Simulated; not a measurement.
# SnSeS: Seebeck coefficient of holes and electrons

SnSeS, trigonal, space group P3m1 (No. 156); a = 3.734 Å and c = 6.106 Å. The bands were computed in the unnamed code with PBEsol on 18 × 18 × 8 k-points. The curves assume rigid bands and one relaxation time τ for all carriers.

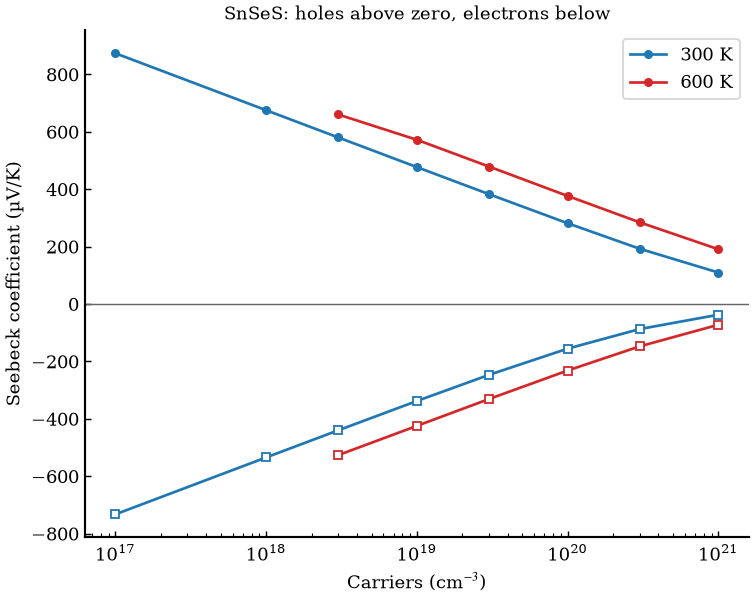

**Which carriers give the larger |S| at 300 K and 10²⁰ cm⁻³?** Holes: 281 µV/K against 155 µV/K.

**What is S of electrons at 10¹⁹ cm⁻³ and 300 K?** About −338 µV/K.

**What does heating to 600 K do to it?** |S| rises to 425 µV/K.

**Why does |S| fall with doping?** More carriers bring the Fermi level closer to the band of the electrons or into it, so that each carries less energy relative to the Fermi level.

Points at which carriers of both signs conduct are left out, since they hang on the gap, which PBEsol underestimates as a rule. Spin–orbit coupling is left out; it would split the bands at the edges, which can change the curves for holes most. The run says nothing on whether this crystal structure is the stable one.

Measured cost of this study's runs, whether or not they are used above (unnamed code, PBEsol, SnSeS, 3 atoms, cutoff 420 eV), all on 4 threads of Arm Neoverse V1, shared host:

| run | k-mesh | dense mesh | runs | wall time |
| --- | --- | --- | --- | --- |
| SCF | 6×6×4 | – | 1 | 1.5 s |
| cell relaxation | 9×9×4 | – | 2 | 9.3 to 19 s each |
| SCF, dense-mesh levels and bands, from a saved state | 9×9×4 | 18×18×8 | 1 | 13 s |
| SCF and states at listed k-points, from a saved state | 9×9×4 | – | 3 | 3.7 to 12 s each |

Each time is that of one step. Some steps read the files of earlier runs, which need not all be listed here.
